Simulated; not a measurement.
**A series of single points on Mg**

System: Mg (Im-3m, 1 atom in the cell).
Method: DFT, r2SCAN, PAW with the program's default frozen-core files, scalar-relativistic; elastic constants from stresses of strained cells, no spin polarisation.

The 7 runs differ only in the geometry, by an even scaling of the cell at fixed fractional positions. The structure derives from an entry of the Crystallography Open Database.

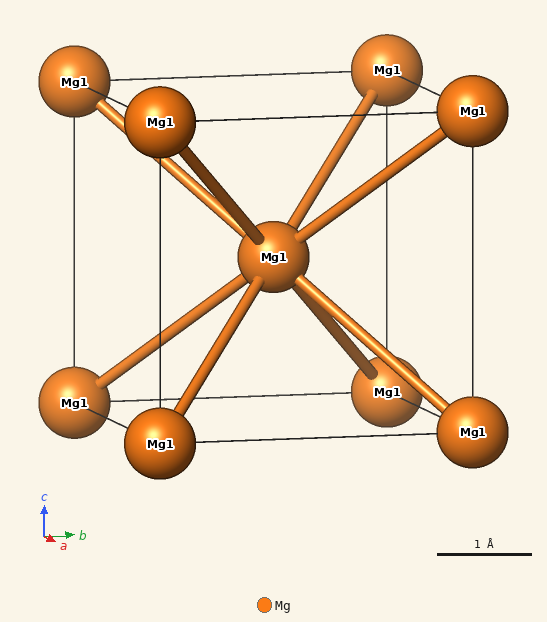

Figure 1. The structure of run 4 (ball-and-stick view of the cell 2 times as large as that of the calculation, set on its symmetry axes, seen slightly off an axis; atoms are numbered from 1 in the order of the input).

## Input of run 4
```yaml
crystal:
  lattice:
    - [-1.72806997787, 1.72806997787, 1.72806997787]
    - [1.72806997787, -1.72806997787, 1.72806997787]
    - [1.72806997787, 1.72806997787, -1.72806997787]
  atoms:
    - { symbol: Mg, position: [0.0, 0.0, 0.0] }
kpoints:
  mp_grid: { grid: [26, 26, 26] }
scf:
  occupations: { method: fermi_dirac, width: 0.1 }
hamiltonian:
  xc: r2scan
  pseudopotentials: { kind: paw }
elastic:
  mode: relaxed_ion
  stencil: two_point
  amplitude: 0.005
```

Command:
```bash
dft run input.yaml --threads 1 --pin off --max-ram 3072MiB --backend cpu --events-out ev --progress --plain --runs-dir out
```

Run 5 differs from it as follows:
```diff
-    - [-1.72806997787, 1.72806997787, 1.72806997787]
-    - [1.72806997787, -1.72806997787, 1.72806997787]
-    - [1.72806997787, 1.72806997787, -1.72806997787]
+    - [-1.75139259758, 1.75139259758, 1.75139259758]
+    - [1.75139259758, -1.75139259758, 1.75139259758]
+    - [1.75139259758, 1.75139259758, -1.75139259758]
```

## Results, with one run withheld

| run | volume per atom (Å³) | free energy per atom, from the lowest run given (meV) | pressure (GPa) |
| --- | --- | --- | --- |
| 1 | 17.676 | 186.88 | 14.99 |
| 2 | 18.791 | 100.72 | 9.98 |
| 3 | 19.622 | 56.93 | 7.00 |
| 4 | 20.642 | 22.17 | 4.03 |
| 5 | 21.489 | ? | ? |
| 6 | 21.983 | 1.70 | 1.01 |
| 7 | 22.524 | 0.00 | 0.02 |

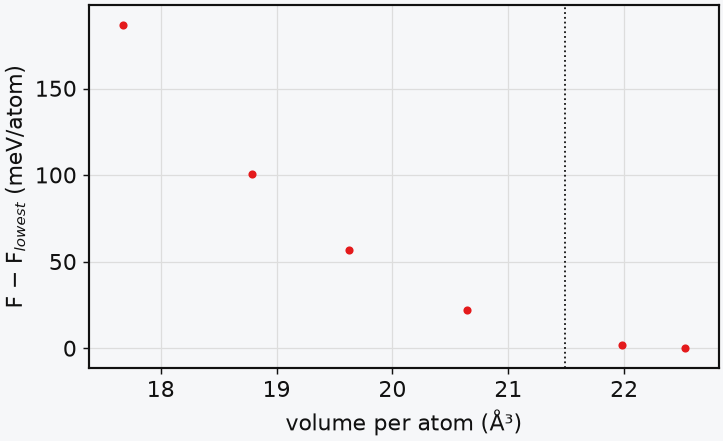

Figure 2. Free energy per atom of the runs given; the dotted line marks run 5.

What should run 5 give?

A cubic polynomial in V^(−2/3) (the Birch–Murnaghan form), fitted to the 6 runs given, misses them by at most 0.01 meV per atom. With x = V^(−2/3) − 0.13534 Å⁻², it reads F = 38.816 + 7738.1 x + 3.8298e+05 x² − 2.6452e+05 x³ (meV per atom). At run 5 it gives 6.35 meV per atom, and the run itself gives 6.34. The slope of the fit gives a pressure −dF/dV of 2.02 GPa there, and the run prints 2.02 GPa. The fit has no minimum inside this range.

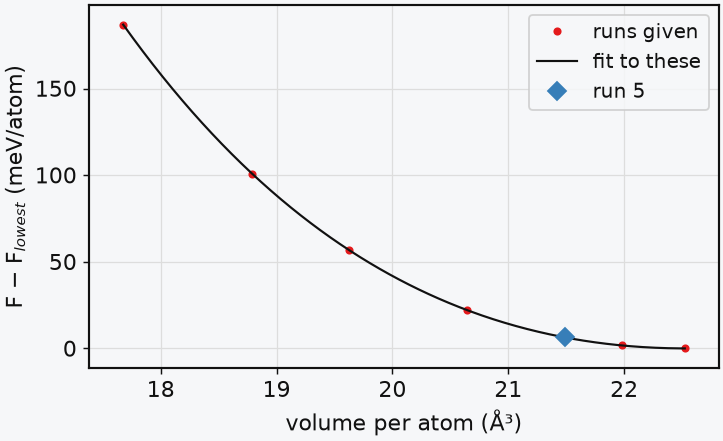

Figure 3. The fit and the withheld run.

## Output, shortened to warnings, some set-up lines, iterations and results (run 5)
```
Basis set: ecut = 500 eV, 555 PW (Γ), exchange–correlation on 96×96×96 points (64 copies of the dense FFT grid, shifted against one another)
Symmetry: 48 space group operations
k-points: 511 of 17576
Initial density: superposition of atomic densities (neutral atoms: chi_scale 0, normalization atom), corrected by the library's trained network
[...]
SCF iter   1: F=—  HF=-1926.374533 eV  |F-HF|=—  |Δ(HF+E_count)|=         —  Δρ=7.53e-3  dr2=3.79e-3  dr2_τ=3.87e-4  ethr=1.77e-3  ⟨swp⟩=5.7  Hψ=33046  notcnv=0
SCF iter   2: F=—  HF=-1926.378956 eV  |F-HF|=—  |Δ(HF+E_count)|=   4.42e-3  Δρ=2.44e-3  dr2=5.73e-4  dr2_τ=2.10e-5  ethr=3.79e-5  ⟨swp⟩=2.0  Hψ=13285  notcnv=0  defer=1
SCF iter   3: F=—  HF=-1926.379197 eV  |F-HF|=—  |Δ(HF+E_count)|=   2.41e-4  Δρ=4.50e-4  dr2=3.48e-5  dr2_τ=9.01e-7  ethr=5.73e-6  ⟨swp⟩=2.0  Hψ=7155  notcnv=0  defer=1
SCF iter   4: F=—  HF=-1926.379211 eV  |F-HF|=—  |Δ(HF+E_count)|=   1.42e-5  Δρ=2.40e-5  dr2=1.01e-7  dr2_τ=5.97e-9  ethr=3.48e-7  ⟨swp⟩=1.4  Hψ=5650  notcnv=0  defer=1
SCF iter   5: F=—  HF=-1926.379211 eV  |F-HF|=—  |Δ(HF+E_count)|=   4.48e-7  Δρ=3.21e-6  dr2=1.17e-9  dr2_τ=1.04e-10  ethr=1.01e-9  ⟨swp⟩=2.4  Hψ=7106  notcnv=0  defer=1
[... 30 lines ...]
SCF iter   2: F=—  HF=-1926.379140 eV  |F-HF|=—  |Δ(HF+E_count)|=   3.96e-9  Δρ=1.11e-6  dr2=3.56e-10  dr2_τ=1.85e-12  ethr=1.42e-11  ⟨swp⟩=2.1  Hψ=32197  notcnv=0  defer=3
SCF iter   3: F=—  HF=-1926.379140 eV  |F-HF|=—  |Δ(HF+E_count)|=  2.32e-11  Δρ=1.30e-7  dr2=2.94e-12  dr2_τ=3.58e-13  ethr=3.56e-12  ⟨swp⟩=1.4  Hψ=23330  notcnv=0  defer=3
SCF iter   4: F=—  HF=-1926.379140 eV  |F-HF|=—  |Δ(HF+E_count)|=  3.41e-12  Δρ=4.21e-8  dr2=3.99e-13  dr2_τ=2.67e-14  ethr=2.94e-14 (applied; sched 1.00e-12)  ⟨swp⟩=2.1  …
SCF iter   5: F=-1926.379140 eV  HF=-1926.379140 eV  |F-HF|=2.27e-13  |Δ(HF+E_count)|=  2.05e-12  Δρ=1.58e-8  dr2=5.69e-14  dr2_τ=2.32e-15  ethr=1.00e-12  ⟨swp⟩=3.9  Hψ=60999 …
SCF 6 converged in 5 iterations: F = -1926.379140 eV  dr2 = 5.69e-14
SCF converged after 2 iterations
Free energy (F): -1926.379211 eV
Harris-Foulkes:  -1926.379211 eV  (|F-HF|=6.82e-13)
Internal energy: -1926.366652 eV  (E = F + TS)
E sigma→0 (E₀):  -1926.372932 eV
Entropy (-TS):   -0.012559 eV (-12.559 meV/atom)
Fermi energy:    6.276875 eV
--- Per-component energies (eV) ---
  E_band       = -365.812338
  E_kinetic    = 74.731694
  E_local      = -1595.118039  (includes V_loc(G=0)·N_el)
  E_nonlocal   = 95.895990
  E_hartree    = 568.959393
  E_xc         = -26.637277
  E_vxc        = -38.642397  (∫ρ·V_xc dr)
  E_paw        = -296.143583  (= ΣΔE_a)
  E_vpaw       = -43.099055  (= ΣTr[D̂ρ^β])
  E_aug_tail   = -0.000001  (compensation charges beyond the density's cutoff)
  E_vtau       = 2.500684  (kinetic-family band-sum trace: ∫τ·v_τ [+ j·A + Jᵃ·Aᵃ] dr)
  E_ewald      = -748.028620
  E_core_change = -0.026208  (= ΣΔE_core)
  E_smearing   = -0.012559  (= −TS)
  E_closure    = -0.000000  (closes the sum)
  Σ components = -1926.379211   (vs F -1926.379211, Δ=0.00e0)
--- Forces (eV/Å), atoms counted from 1 ---
  atom   1  Mg     0.00000000    -0.00000000     0.00000000
  max |Σ_I F_I| component: 1.66e-29 eV/Å
--- Stress (GPa, compression-positive) ---
        2.020318      -0.000000      -0.000000
       -0.000000       2.020318       0.000000
       -0.000000       0.000000       2.020318
  P = ⅓ Tr σ = 2.0203 GPa (20.203 kbar)
--- Elastic constants: 2 strain directions × 2 members + reference (group order 48) ---
  dense FFT box of the reference and of every strained cell: 24×24×24
  strains applied: 11, 23; error gains: componentwise 1.00 (the most a stress slope's error grows in a printed constant), spectral 1.73 (1 for all six strains in a standard setting)
  C = ∂σ_k/∂η_j (tension-positive GPa; Voigt order 11 22 33 23 13 12):
        46.917     46.151     46.151      0.000     -0.000     -0.000
        46.151     46.917     46.151      0.000      0.000     -0.000
        46.151     46.151     46.917      0.000     -0.000      0.000
         0.000     -0.000      0.000     41.853     -0.000     -0.000
        -0.000     -0.000     -0.000      0.000     41.853     -0.000
         0.000     -0.000      0.000     -0.000     -0.000     41.853
  reference stress σ⁰ (GPa):     -2.020     -2.020     -2.020      0.000     -0.000      0.000
  C* (energy form; C + prestress term) asymmetry max|C*_kj − C*_jk| = 1.421e-14 GPa — a small one proves nothing (zero by symmetry where the batch's group is 432, −43m or m−3m); a large one is finite-difference/SCF noise where every solve meets its electron count
  moduli (Voigt/Reuss/Hill, GPa): K = 46.41/46.41/46.41   G = 25.26/0.94/13.10   E = 35.93   ν = 0.371
  mechanically stable: yes (min eigenvalue of sym C = 0.77 GPa)
[...]
```

Run times: 7 timed runs behind this (r2SCAN elastic-constant) needed 3.6 to 3.7 min of wall time each (median 3.6 min), on one thread of Arm Neoverse V1. The hosts were shared, so the times are rough. The program was a development build.
